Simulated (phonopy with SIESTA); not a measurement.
# Vibrational modes of MoS₂

MoS₂ (space group R3̄m, No. 166). The arrows show how the atoms move in one of the vibrations at the zone centre; half a period later all arrows turn round. Modes computed with LDA in SIESTA and phonopy from the forces in 2 × 2 × 2 supercells with displaced atoms (7 × 7 × 7 k-points for the unit cell).

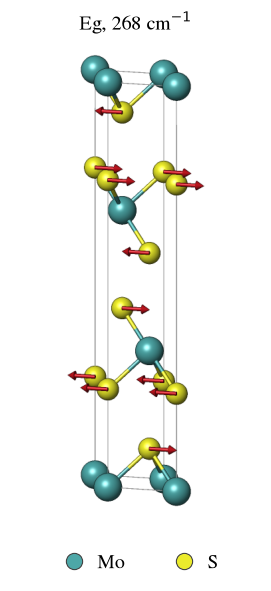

The Eg mode at 268 cm⁻¹ is twofold, so the motion can also point elsewhere; in it the Mo atom stays at rest and the S atoms move.

Away from the zone centre this structure has imaginary frequencies with LDA, so it isn't stable at this level.

This is not the usual form of MoS₂, which has the space group P6₃/mmc.

Cost of the run (SIESTA, forces on displaced supercells, LDA, MoS2, 3 atoms in the unit cell, k-mesh 7×7×7, basis DZP, supercell 2×2×2): 13 min of wall time on 16 threads of Arm Neoverse V2, shared host.
